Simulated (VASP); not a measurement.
# PtGe: electron bands, by element

PtGe (space group Pnma, No. 62), with a = 5.868 Å, b = 3.793 Å and c = 6.242 Å. Computed with LDA in VASP (5 × 8 × 5 k-points). The size of the dots shows how much of each state lies on each element, as shares of the weight projected on atoms.

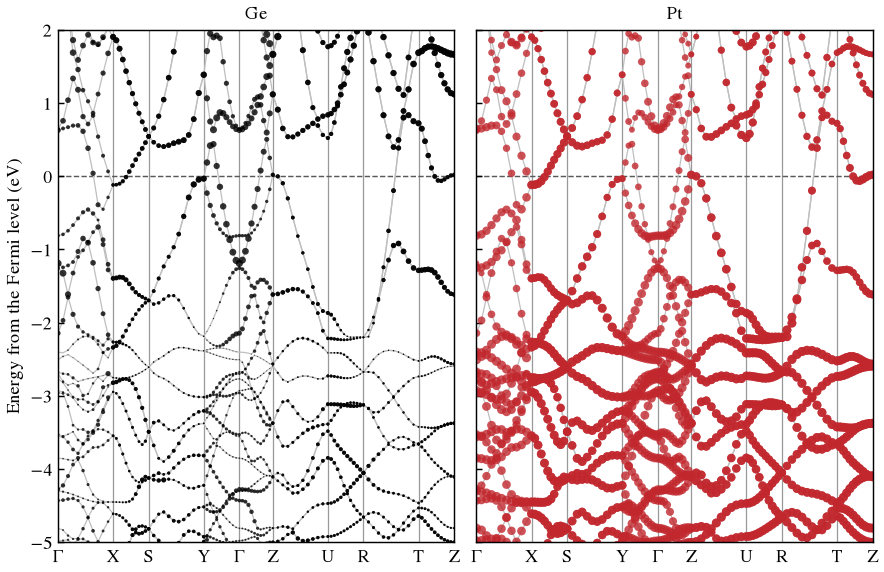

Within 0.3 eV of the Fermi level the states on these lines have 73 % of their weight on Pt and 27 % on Ge. No spin–orbit coupling is included, which for Pt changes the bands noticeably.

Run time: 57 s on 8 MPI ranks of Intel Xeon 6975P-C (Granite Rapids), shared host (VASP, SCF and bands, LDA, GePt, 8 atoms, k-mesh 5×8×5, cutoff 410 eV).
